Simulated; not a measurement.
Run report: CoSi₂, geometry relaxation (part 1 of 2)

The run: geometry relaxation of CoSi₂ (6 atoms in the cell). Method and program: DFT PBE, scalar-relativistic, plane waves, PAW, no spin polarisation.

The structure was made by swapping elements on the sites of another compound; it need not be a known phase. It belongs to a series of runs on one base structure; here: Sn -> Si on all its sites, cell and atoms relaxed.

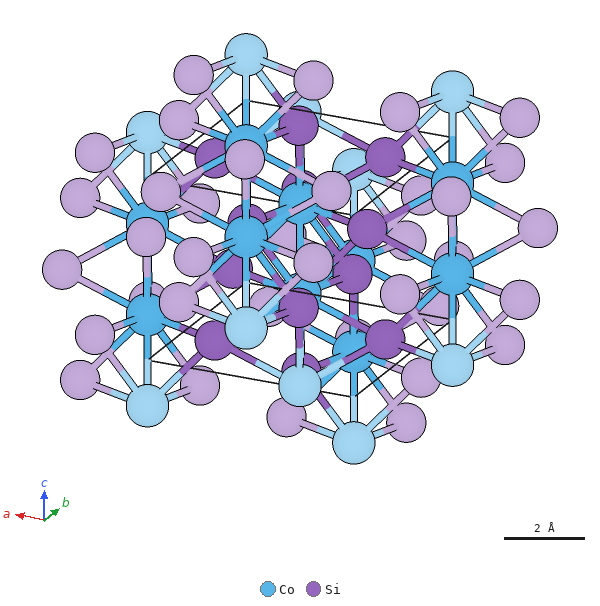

*The starting structure (ball-and-stick view of the cell 2 times as large as that of the calculation, set on its symmetry axes, seen at an oblique angle; neighbours outside the cell are drawn fainter).*

Near neighbours in the crystal (not all of them lie inside the picture): Co has 2 Co at 2.48 Å and 8 Si at 2.49 Å; Si has 4 Co at 2.49 Å.

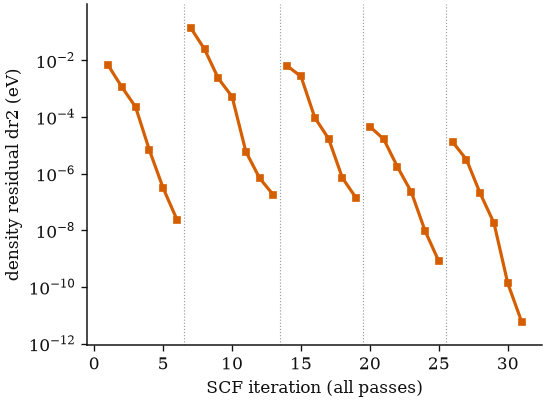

*Convergence of the self-consistent field: density residual dr2 against the SCF iteration. The dotted lines part the SCF passes of the relaxation: geometry steps, rejected trials and re-solves on a re-selected basis.*

The 5 passes take 6 to 7 iterations each, 31 in all.

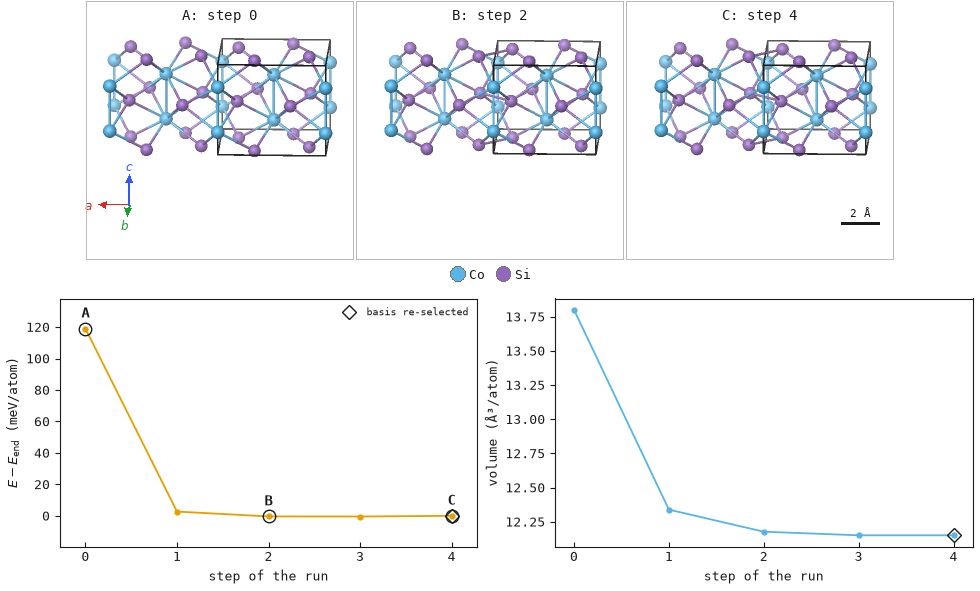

*Frames of the relaxation (ball-and-stick view of the cell 2 times as large as that of the calculation, set on its symmetry axes, repeated 2 × 1 × 1, seen at an oblique angle) above the curves, on which the letters mark them (the first geometry is step 0 here and step 1 in the log).*

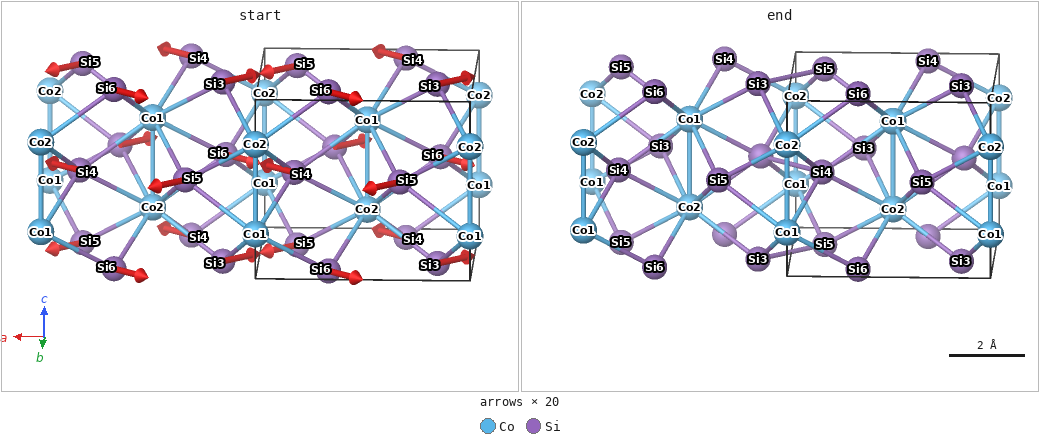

*Before (left) and after (right) the relaxation, at one scale (ball-and-stick view of the cell 2 times as large as that of the calculation, set on its symmetry axes, repeated 2 × 1 × 1, seen at an oblique angle). The red arrows give the displacements (without the part carried along by the change of the cell), magnified 20 times.*

Over 3 geometry steps the energy falls by 119 meV per atom. The largest force component goes from 0.29 to 0.0042 eV/Å. Pressure: −16.63 GPa at the start and 0.09 GPa at the end. The largest moves relative to the cell, 0.069 Å, are those of Si3, Si4, Si5 and Si6. Co stays in place. Cell: a = b 5.776 → 5.477 Å (−5.2 %), c 4.963 → 4.861 Å (−2.1 %). Volume −12.0 %. Among the contacts that change: Si3–Si5 2.715 → 2.436 Å, Co1–Si3 2.486 → 2.396 Å, Co1–Co2 2.482 → 2.431 Å. Among the angles that change: Co1–Si6–Co1 148.0° → 145.1°, Co1–Si6–Co2 110.5° → 107.8°. The space group stays I4/mcm (No. 140). A last SCF at the same geometry on a re-selected plane-wave basis shifts the energy by +0.4 meV per atom. (Atoms are counted from 1 in the order of the input.)

The input that produced these results follows, with the program's output.

**The input**
```yaml
crystal:
  lattice:
    - [-2.8882264825, 2.8882264825, 2.4815652329]
    - [2.8882264825, -2.8882264825, 2.4815652329]
    - [2.8882264825, 2.8882264825, -2.4815652329]
  atoms:
    - { symbol: Co, position: [0.25, 0.25, 0.0] }
    - { symbol: Co, position: [0.75, 0.75, 0.0] }
    - { symbol: Si, position: [0.6661601447, 0.1661601447, 0.8323202895] }
    - { symbol: Si, position: [0.1661601447, 0.3338398553, 0.5] }
    - { symbol: Si, position: [0.3338398553, 0.8338398553, 0.1676797105] }
    - { symbol: Si, position: [0.8338398553, 0.6661601447, 0.5] }
basis:
  ecutwfc: 420
kpoints:
  mp_grid: { grid: [6, 6, 6] }
hamiltonian:
  xc: pbe
scf:
  occupations: { method: gaussian, width: 0.1 }
output:
  forces: true
  stress: true
  eigenvalues: true
relax:
  adjacent_minimum: "off"
  f_tol: 0.05
  max_steps: 60
  cell: { stress_tol: 0.5 }
```

Launched with:
```bash
dft run input.yaml --threads 1 --pin off --max-ram 2560MiB --backend cpu --events-out ev --progress --plain --runs-dir out
```

**Output**
```
Engine: dft, x86_64-unknown-linux-gnu
Pseudopotentials: kind: paw
Pseudopotential: Co, paw, valence charge 17, recommended cutoff 420 eV (normal), Co.paw
Pseudopotential: Si, paw, valence charge 4, recommended cutoff 420 eV (normal), Si.paw
Functional definition: PBE
  parameter kappa = 0.804
  parameter beta = 0.06672455060314922
  exchange = pbe_x(kappa = kappa, mu = beta*pi^2/3)
  correlation = pbe_c(beta = beta)
Crystal: 6 atoms, lattice volume = 82.803 Å³
Basis set: ecut = 420 eV, 1593 PW (Γ), exchange–correlation on 64×64×64 points (8 copies of the dense FFT grid, shifted against one another)
Bands: 31, of which v1, the nominal top of the filled ones, is band 25 counted from 1 (24 counted from 0)
Symmetry: 16 space group operations
Space group: I4/mcm (ITA 140), of the structure as read, at distance tolerance 4.4e-5 Å
k-points: 30 of 216
Non-local potential: Co, projectors of the file, l = 0: 3, l = 1: 2, l = 2: 3, l = 3: 1
Non-local potential: Si, projectors of the file, l = 0: 2, l = 1: 2, l = 2: 2
PAW form: soft (Blöchl's): semilocal exchange-correlation on the pseudo side does not see the compensation charge
PAW one-centre angular grid: Co, 590 points (default); XC on 64 Gauss nodes
PAW one-centre angular grid: Si, 110 points (default); XC on 64 Gauss nodes
Initial density: superposition of atomic densities (neutral atoms: chi_scale 0, normalization atom), corrected by the library's trained network
Initial wavefunctions: pseudopotential atomic-orbital guess
Functional: x = pbe(κ = 0.804, μ = 0.2195149727645171), c = pbe(β = 0.06672455060314922)
SCF iter   1: F=—  HF=-12796.971053 eV  |F-HF|=—  |Δ(HF+E_count)|=         —  Δρ=4.65e-3  dr2=6.80e-3  ethr=1.77e-3  ⟨swp⟩=6.5  Hψ=4116  notcnv=0
preconditioner: auto → Kerker (q_TF=auto, 2.508 Å⁻¹)  [metal: Δε(μ)=0.031 eV  Ē_g=6.110 eV  σ=0.100 eV  W_gap=0.17  n_scr=16 (ndim 8)  ℏωp=23.8 eV  f_vac=0.000  D(μ)=2.24/eV (n_scr^D=16)]
SCF iter   2: F=—  HF=-12796.971838 eV  |F-HF|=—  |Δ(HF+E_count)|=   7.85e-4  Δρ=1.97e-3  dr2=1.15e-3  ethr=1.36e-5  ⟨swp⟩=2.0  Hψ=1572  notcnv=0
SCF iter   3: F=—  HF=-12796.972356 eV  |F-HF|=—  |Δ(HF+E_count)|=   5.18e-4  Δρ=7.09e-4  dr2=2.26e-4  ethr=2.30e-6  ⟨swp⟩=2.1  Hψ=1370  notcnv=0
SCF iter   4: F=—  HF=-12796.972400 eV  |F-HF|=—  |Δ(HF+E_count)|=   4.36e-5  Δρ=1.13e-4  dr2=6.81e-6  ethr=4.52e-7  ⟨swp⟩=2.3  Hψ=1399  notcnv=0
SCF iter   5: F=—  HF=-12796.972412 eV  |F-HF|=—  |Δ(HF+E_count)|=   1.21e-5  Δρ=2.58e-5  dr2=3.09e-7  ethr=1.36e-8  ⟨swp⟩=2.4  Hψ=1376  notcnv=0
SCF iter   6: F=-12796.972412 eV  HF=-12796.972412 eV  |F-HF|=1.58e-8  |Δ(HF+E_count)|=   6.35e-8  Δρ=5.10e-6  dr2=2.38e-8  ethr=2.00e-10  ⟨swp⟩=7.7  Hψ=3949  notcnv=0
SCF 1 converged in 6 iterations: F = -12796.972412 eV  dr2 = 2.38e-8
  greatest PAW one-centre occupation: 1.000 electrons in one spin orbital (limit 2), on the Co atom at site 1 (counted from 0), in its partial waves of l = 1
relax step   1: F+E_penalty+E_count = -12796.97241218 eV  Δ(F+E_penalty+E_count) = +0.000e0 eV  max|allowed force component| = 2.929e-1 eV/Å  Δτ_max = 0.0000 Å  P = -16.634 GPa  Ω = 82.803 Å³  (6 SCF iters, dr2 threshold 1.00e-7 eV, accepted)
Crystal: 6 atoms, lattice volume = 74.033 Å³
Basis set: ecut = 420 eV, 1425 PW (Γ), exchange–correlation on 64×64×64 points (8 copies of the dense FFT grid, shifted against one another)
Initial density: handed on by an earlier stage of this run
Initial wavefunctions: those handed on with the density
iter 1 solved again at ethr=2.80e-4 eV; its pass at ethr=3.10e-3 eV (dr2=1.40e-1 eV) is discarded
SCF iter   1: F=—  HF=-12797.699110 eV  |F-HF|=—  |Δ(HF+E_count)|=         —  Δρ=1.74e-2  dr2=1.40e-1  ethr=2.80e-4  ⟨swp⟩=1.1  Hψ=5638  notcnv=0
preconditioner: auto → Kerker (q_TF=auto, 2.556 Å⁻¹)  [metal: Δε(μ)=0.039 eV  Ē_g=6.747 eV  σ=0.100 eV  W_gap=0.21  n_scr=16 (ndim 8)  ℏωp=25.2 eV  f_vac=0.000  D(μ)=1.76/eV (n_scr^D=12)]
SCF iter   2: F=—  HF=-12797.677682 eV  |F-HF|=—  |Δ(HF+E_count)|=   2.14e-2  Δρ=6.86e-3  dr2=2.48e-2  ethr=2.80e-4  ⟨swp⟩=2.0  Hψ=1053  notcnv=0
SCF iter   3: F=—  HF=-12797.671113 eV  |F-HF|=—  |Δ(HF+E_count)|=   6.57e-3  Δρ=1.90e-3  dr2=2.31e-3  ethr=4.96e-5  ⟨swp⟩=2.1  Hψ=1352  notcnv=0
SCF iter   4: F=—  HF=-12797.670425 eV  |F-HF|=—  |Δ(HF+E_count)|=   6.88e-4  Δρ=8.32e-4  dr2=5.22e-4  ethr=4.61e-6  ⟨swp⟩=2.0  Hψ=1416  notcnv=0
SCF iter   5: F=—  HF=-12797.670390 eV  |F-HF|=—  |Δ(HF+E_count)|=   3.52e-5  Δρ=1.13e-4  dr2=5.97e-6  ethr=1.04e-6  ⟨swp⟩=2.1  Hψ=1078  notcnv=0
SCF iter   6: F=—  HF=-12797.670389 eV  |F-HF|=—  |Δ(HF+E_count)|=   2.61e-7  Δρ=3.50e-5  dr2=6.89e-7  ethr=1.20e-9  ⟨swp⟩=6.8  Hψ=4281  notcnv=0
SCF iter   7: F=-12797.670389 eV  HF=-12797.670389 eV  |F-HF|=9.48e-8  |Δ(HF+E_count)|=   9.79e-9  Δρ=1.52e-5  dr2=1.76e-7  ethr=1.20e-9  ⟨swp⟩=4.9  Hψ=3730  notcnv=0
SCF 2 converged in 7 iterations: F = -12797.670389 eV  dr2 = 1.76e-7
relax step   2: F+E_penalty+E_count = -12797.67038935 eV  Δ(F+E_penalty+E_count) = -6.980e-1 eV  max|allowed force component| = 1.862e-1 eV/Å  Δτ_max = 0.0922 Å  P = -2.504 GPa  Ω = 74.033 Å³  energy of the carried Pulay correction = +3.358e-3 eV  (7 SCF iters, dr2 threshold 6.00e-7 eV, accepted)
Crystal: 6 atoms, lattice volume = 73.063 Å³
Basis set: ecut = 420 eV, 1401 PW (Γ), exchange–correlation on 64×64×64 points (8 copies of the dense FFT grid, shifted against one another)
iter 1 solved again at ethr=1.28e-5 eV; its pass at ethr=3.10e-3 eV (dr2=6.42e-3 eV) is discarded
SCF iter   1: F=—  HF=-12797.690062 eV  |F-HF|=—  |Δ(HF+E_count)|=         —  Δρ=2.54e-3  dr2=6.36e-3  ethr=1.28e-5  ⟨swp⟩=1.5  Hψ=4625  notcnv=0
preconditioner: auto → Kerker (q_TF=auto, 2.561 Å⁻¹)  [metal: Δε(μ)=0.033 eV  Ē_g=6.846 eV  σ=0.100 eV  W_gap=0.18  n_scr=16 (ndim 8)  ℏωp=25.3 eV  f_vac=0.000  D(μ)=1.97/eV (n_scr^D=12)]
SCF iter   2: F=—  HF=-12797.689427 eV  |F-HF|=—  |Δ(HF+E_count)|=   6.35e-4  Δρ=1.47e-3  dr2=2.69e-3  ethr=1.27e-5  ⟨swp⟩=1.0  Hψ=930  notcnv=0
SCF iter   3: F=—  HF=-12797.688898 eV  |F-HF|=—  |Δ(HF+E_count)|=   5.29e-4  Δρ=2.97e-4  dr2=9.51e-5  ethr=5.38e-6  ⟨swp⟩=2.2  Hψ=1317  notcnv=0
SCF iter   4: F=—  HF=-12797.688906 eV  |F-HF|=—  |Δ(HF+E_count)|=   7.69e-6  Δρ=2.09e-4  dr2=1.72e-5  ethr=1.90e-7  ⟨swp⟩=2.1  Hψ=1227  notcnv=0
SCF iter   5: F=—  HF=-12797.688906 eV  |F-HF|=—  |Δ(HF+E_count)|=   1.95e-7  Δρ=4.14e-5  dr2=7.14e-7  ethr=3.45e-8  ⟨swp⟩=2.7  Hψ=1606  notcnv=0
SCF iter   6: F=-12797.688905 eV  HF=-12797.688906 eV  |F-HF|=9.12e-8  |Δ(HF+E_count)|=   1.76e-7  Δρ=1.18e-5  dr2=1.37e-7  ethr=1.20e-9  ⟨swp⟩=5.7  Hψ=4110  notcnv=0
SCF 3 converged in 6 iterations: F = -12797.688905 eV  dr2 = 1.37e-7
relax step   3: F+E_penalty+E_count = -12797.68890546 eV  Δ(F+E_penalty+E_count) = -1.852e-2 eV  max|allowed force component| = 1.276e-2 eV/Å  Δτ_max = 0.0211 Å  P = -0.266 GPa  Ω = 73.063 Å³  energy of the carried Pulay correction = +3.753e-3 eV  (6 SCF iters, dr2 threshold 6.00e-7 eV, accepted)
Crystal: 6 atoms, lattice volume = 72.906 Å³
iter 1 solved again at ethr=6.85e-8 eV; its pass at ethr=3.10e-3 eV (dr2=3.43e-5 eV) is discarded
```

Run time: the PBE cell relaxation behind this (6 atoms in its input) took 38 s of wall time on one thread of Intel Xeon Platinum 8259CL (Skylake/Cascade Lake), with a peak memory of 0.45 GiB. The host was shared, so the time is rough. The program was a development build.
